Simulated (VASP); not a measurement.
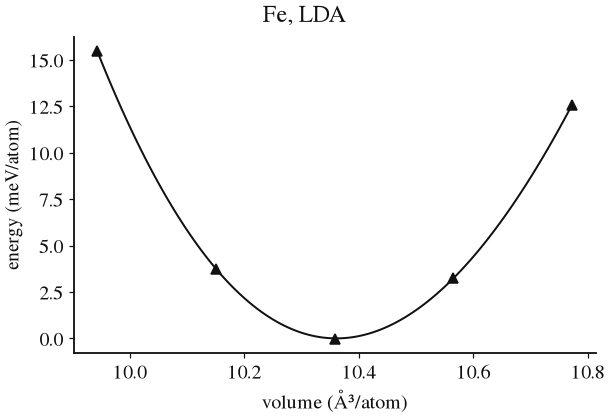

The plot gives the computed energy against volume for Fe, space group Im-3m (No. 229).

Structure:
```
Fe
1.0
     0.00000    1.94168    1.94168
     1.37370    0.00000    1.94168
     1.37370    1.94168    0.00000
Fe
1
Direct
  0.00000 0.00000 0.00000
```

Method: plane-wave DFT, collinear spins; energies at scaled volumes of the given cell, shape and fractions fixed, counted from the fit's minimum, third-order Birch-Murnaghan fit (VASP 6.6.1). Level: LDA, collinear spin.

k mesh 12×12×12; occupations Fermi–Dirac; smearing width 0.05 eV; potentials VASP PAW LDA potentials, recommended; wave cutoff 520 eV.

From this curve and the settings, what does the calculation give for the pressure at the same points?

The pressure falls from 12.36 GPa at volume 9.94 Å³/atom to −9.33 GPa at 10.77 Å³/atom, and changes sign near 10.36 Å³/atom.

```json
{"volume (Å³/atom)": "9.94", "pressure (GPa)": "12.36"}
{"volume (Å³/atom)": "10.15", "pressure (GPa)": "5.88"}
{"volume (Å³/atom)": "10.36", "pressure (GPa)": "0.16"}
{"volume (Å³/atom)": "10.57", "pressure (GPa)": "-4.91"}
{"volume (Å³/atom)": "10.77", "pressure (GPa)": "-9.33"}
```

Note: shape and atomic fractions are frozen while scaling, which makes layered, chain and framework solids too stiff.

Time and hardware: 6 timed runs behind this (LDA equation of state) took 10 to 58 s of wall time each (median 12 s), on one MPI rank of Intel Xeon 6975P-C (Granite Rapids). Launch command: `mpirun -np 1 vasp_std > vasp.out`. The hosts were shared with other jobs.
